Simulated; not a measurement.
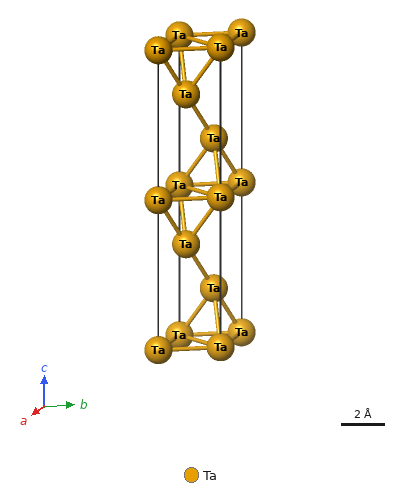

Fig. 1: The structure (ball-and-stick view of the reduced cell, seen slightly off an axis). An atom can appear more than once, as a periodic image. Near neighbours in the periodic cell (some may lie outside the picture): Ta has 12 Ta at 2.98 Å.

## Single-point calculation of Ta

System: Ta (Fm-3m, 6 atoms in the cell).
Method: DFT r2SCAN, scalar-relativistic, plane waves, PAW, no spin polarisation.

The structure derives from an entry of the Crystallography Open Database. It belongs to a series of runs on one base structure; here: the relaxed cell repeated 6 times.

**The input**
```yaml
crystal:
  lattice:
    - [2.1039285557, -2.1039285557, 0.0]
    - [2.1039285557, 0.0, -2.1039285557]
    - [8.4157142226, 8.4157142226, 8.4157142226]
  atoms:
    - { symbol: Ta, position: [0.6666666667, 0.6666666667, 0.1666666667] }
    - { symbol: Ta, position: [0.0, 0.0, 0.0] }
    - { symbol: Ta, position: [0.3333333333, 0.3333333333, 0.3333333333] }
    - { symbol: Ta, position: [0.6666666667, 0.6666666667, 0.6666666667] }
    - { symbol: Ta, position: [0.0, 0.0, 0.5] }
    - { symbol: Ta, position: [0.3333333333, 0.3333333333, 0.8333333333] }
basis:
  ecutwfc: 500
kpoints:
  mp_grid: { grid: [23, 23, 4] }
hamiltonian:
  xc: r2scan
scf:
  occupations: { method: gaussian, width: 0.15 }
output:
  forces: true
  stress: true
  eigenvalues: true
```

Run as:
```bash
dft run input.yaml --threads 2 --pin off --max-ram 5120MiB --backend cpu --events-out ev --progress --plain --runs-dir out
```

**Output**
```
Engine: dft, x86_64-unknown-linux-gnu
Pseudopotentials: kind: paw
Pseudopotential: Ta, paw, valence charge 13, recommended cutoff 500 eV (meta_gga), Ta.paw
Functional definition: r2SCAN
  parameter k0 = 0.174
  parameter k1 = 0.065
  parameter a1 = 4.9479
  exchange = r2scan_x(k0 = k0, k1 = k1, a1 = a1)
  correlation = r2scan_c
Crystal: 6 atoms, lattice volume = 111.757 Å³
Basis set: ecut = 500 eV, 2861 PW (Γ), exchange–correlation on 96×96×432 points (64 copies of the dense FFT grid, shifted against one another)
Bands: 47, of which v1, the nominal top of the filled ones, is band 39 counted from 1 (38 counted from 0)
Symmetry: 72 space group operations
Space group: Fm-3m (ITA 225), of the structure as read, at distance tolerance 4.8e-5 Å
k-points: 212 of 2116
Non-local potential: Ta, projectors of the file, l = 0: 3, l = 1: 2, l = 2: 2, l = 3: 1
PAW form: soft (Blöchl's): semilocal exchange-correlation on the pseudo side does not see the compensation charge
PAW frozen core: Ta, regenerated for the run's functional (the file was generated under x = pbe(κ = 0.804, μ = 0.2195149727645171), c = pbe(β = 0.06672455060314922))
PAW one-centre angular grid: Ta, 590 points (default); XC on 160 Gauss nodes
Initial density: superposition of atomic densities (neutral atoms: chi_scale 0, normalization atom), corrected by the library's trained network
Initial wavefunctions: pseudopotential atomic-orbital guess
Functional: x = r2scan, c = r2scan; τ floored in thin density (d = 2e-4 eV/Å³)
SCF iter   1: F=—  HF=-59664.376985 eV  |F-HF|=—  |Δ(HF+E_count)|=         —  Δρ=6.79e-3  dr2=1.55e-2  dr2_τ=9.74e-2  ethr=1.77e-3  ⟨swp⟩=5.1  Hψ=38191  notcnv=0
preconditioner: auto → Kerker (q_TF=auto, 2.570 Å⁻¹)  [metal: Δε(μ)=0.007 eV  Ē_g=3.993 eV  σ=0.150 eV  W_gap=0.03  n_scr=28 (ndim 8)  ℏωp=19.2 eV  f_vac=0.000  D(μ)=6.57/eV (n_scr^D=80)]
SCF iter   2: F=—  HF=-59664.484753 eV  |F-HF|=—  |Δ(HF+E_count)|=   1.08e-1  Δρ=4.77e-3  dr2=9.18e-3  dr2_τ=1.96e-3  ethr=1.98e-5  ⟨swp⟩=2.0  Hψ=19223  notcnv=0  defer=4
SCF iter   3: F=—  HF=-59664.493230 eV  |F-HF|=—  |Δ(HF+E_count)|=   8.48e-3  Δρ=3.72e-4  dr2=1.02e-4  dr2_τ=1.12e-4  ethr=1.18e-5  ⟨swp⟩=3.0  Hψ=19167  notcnv=0  defer=4
SCF iter   4: F=—  HF=-59664.493330 eV  |F-HF|=—  |Δ(HF+E_count)|=   1.00e-4  Δρ=1.52e-4  dr2=2.08e-5  dr2_τ=1.08e-6  ethr=1.31e-7  ⟨swp⟩=2.1  Hψ=13148  notcnv=0  defer=4
SCF iter   5: F=—  HF=-59664.493291 eV  |F-HF|=—  |Δ(HF+E_count)|=   3.91e-5  Δρ=1.78e-5  dr2=1.18e-7  dr2_τ=7.44e-8  ethr=2.66e-8  ⟨swp⟩=2.1  Hψ=15732  notcnv=0  defer=4
SCF iter   6: F=-59664.493291 eV  HF=-59664.493291 eV  |F-HF|=1.19e-8  |Δ(HF+E_count)|=   1.42e-7  Δρ=5.66e-6  dr2=1.55e-8  dr2_τ=2.76e-9  ethr=1.28e-10  ⟨swp⟩=10.1  Hψ=41641  notcnv=0
SCF 1 converged in 6 iterations: F = -59664.493291 eV  dr2 = 1.55e-8
  greatest PAW one-centre occupation: 0.998 electrons in one spin orbital (limit 2), on the Ta atom at site 5 (counted from 0), in its partial waves of l = 0
```

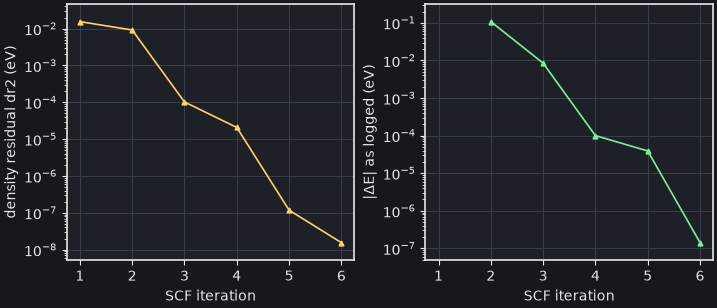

Fig. 2: Convergence of the self-consistent field: density residual dr2 and size of the energy change against the SCF iteration. The residual falls at every step.

```
SCF converged after 6 iterations
Free energy (F): -59664.493291 eV
Harris-Foulkes:  -59664.493291 eV  (|F-HF|=1.19e-8)
Internal energy: -59664.420256 eV  (E = F + TS)
E sigma→0 (E₀):  -59664.456774 eV
Entropy (-TS):   -0.073035 eV (-12.173 meV/atom)
Fermi energy:    18.193914 eV
--- Per-component energies (eV) ---
  E_band       = -755.036040
  E_kinetic    = 2195.842680
  E_local      = -3398.092579  (includes V_loc(G=0)·N_el)
  E_nonlocal   = 85.998091
  E_hartree    = 1171.708638
  E_xc         = -1224.496714
  E_vxc        = -1328.756482  (∫ρ·V_xc dr)
  E_paw        = -50536.120395  (= ΣΔE_a)
  E_vpaw       = -720.093158  (= ΣTr[D̂ρ^β])
  E_aug_tail   = 0.000513  (compensation charges beyond the density's cutoff)
  E_vtau       = 66.647190  (kinetic-family band-sum trace: ∫τ·v_τ [+ j·A + Jᵃ·Aᵃ] dr)
  E_ewald      = -7954.722808
  E_core_change = -4.537682  (= ΣΔE_core)
  E_smearing   = -0.073035  (= −TS)
  E_closure    = 0.000000  (closes the sum)
  Σ components = -59664.493291   (vs F -59664.493291, Δ=0.00e0)
--- Forces (eV/Å), atoms counted from 1 ---
  atom   1  Ta     0.00000000    -0.00000000     0.00000000
  atom   2  Ta     0.00000000    -0.00000000     0.00000000
  atom   3  Ta    -0.00000000     0.00000000     0.00000000
  atom   4  Ta     0.00000000     0.00000000    -0.00000000
  atom   5  Ta     0.00000000    -0.00000000     0.00000000
  atom   6  Ta    -0.00000000     0.00000000     0.00000000
  max |Σ_I F_I| component: 1.52e-26 eV/Å
--- Stress (GPa, compression-positive) ---
        0.036559       0.010532       0.010532
        0.010532       0.036559       0.010532
        0.010532       0.010532       0.036559
  P = ⅓ Tr σ = 0.0366 GPa (0.366 kbar)
--- Band table (eV; the first three rows and the last of 212) ---
  k-point 0: bands = ["-51.2318", "-51.2068", "-51.2068", "-51.1564", "-51.1564", "-51.1311", "-17.6396", "-17.3789", "-17.3789", "-16.8306", "-16.8306", "-16.6852", "-16.6852", "-16.6496", "-16.6496", "-16.6496", "-16.6496", "-16.5775", "-16.5775", "-16.5775", "-16.5775", "-16.5410", "-16.5408", "-16.5408", "9.6190", "10.7137", "10.7137", "12.7756", "12.7756", "13.3348", "17.5201", "17.5201", "17.8726", "17.8726", "18.5241", "18.5241", "18.6968", "18.6970", "18.6970", "18.7043", "18.8944", "18.8944", "18.8944", "18.8944", "19.1085", "19.1085", "19.1085"]
  k-point 1: bands = ["-51.2301", "-51.2172", "-51.1947", "-51.1686", "-51.1459", "-51.1328", "-17.6221", "-17.4879", "-17.2501", "-16.9664", "-16.7120", "-16.6827", "-16.6827", "-16.6644", "-16.6644", "-16.6324", "-16.6324", "-16.5950", "-16.5950", "-16.5624", "-16.5624", "-16.5612", "-16.5434", "-16.5434", "9.6925", "10.2565", "11.2478", "12.3430", "13.0704", "13.3134", "17.3804", "17.6050", "17.8329", "18.1690", "18.5506", "18.5506", "18.5705", "18.6282", "18.7326", "18.7326", "18.7472", "18.7472", "18.9724", "18.9724", "19.0432", "19.0432", "19.1814"]
  k-point 2: bands = ["-51.2251", "-51.2251", "-51.1817", "-51.1817", "-51.1379", "-51.1379", "-17.5705", "-17.5705", "-17.1095", "-17.1095", "-16.6757", "-16.6757", "-16.6757", "-16.6757", "-16.6198", "-16.6198", "-16.6138", "-16.6138", "-16.6138", "-16.6138", "-16.5507", "-16.5507", "-16.5507", "-16.5507", "9.9090", "9.9090", "11.8117", "11.8117", "13.2367", "13.2367", "17.4224", "17.4224", "18.2318", "18.2318", "18.4386", "18.4386", "18.6275", "18.6275", "18.6275", "18.6275", "18.8323", "18.8323", "18.8323", "18.8323", "19.1540", "19.1540", "19.1540"]
  k-point 211: bands = ["-51.1086", "-51.1086", "-51.1064", "-51.1064", "-51.1041", "-51.1041", "-17.3968", "-17.3968", "-17.3630", "-17.3630", "-17.3370", "-17.3370", "-17.1980", "-17.1980", "-17.1829", "-17.1829", "-17.1298", "-17.1298", "-16.8367", "-16.8367", "-16.8205", "-16.8205", "-16.7987", "-16.7987", "15.3131", "15.3131", "15.3936", "15.3936", "15.6971", "15.6971", "15.9484", "15.9484", "15.9632", "15.9632", "16.0640", "16.0640", "17.3661", "17.3661", "17.6283", "17.6283", "17.7431", "17.7431", "20.6000", "20.6000", "20.7740", "20.7740", "20.9684"]
```

**Summary**

```csv
quantity,value
outcome,converged
space group (tolerance 0.01 Å),Fm-3m (225)
electrons treated,78
free energy,−59664.4933 eV
Fermi energy,18.194 eV
gap on the k-point mesh,none (metallic)
pressure,0.04 GPa
largest force (length of the vector),under 0.001 eV/Å
hardware,"2 threads of Intel Xeon @ 2.50GHz (Skylake/Cascade Lake), 189 GiB of memory available, shared host"
wall time,1.7 min (CPU time 3.3 min)
peak memory,1.3 GiB
```

**Remarks**

Spin–orbit coupling is left out, which matters for Ta.
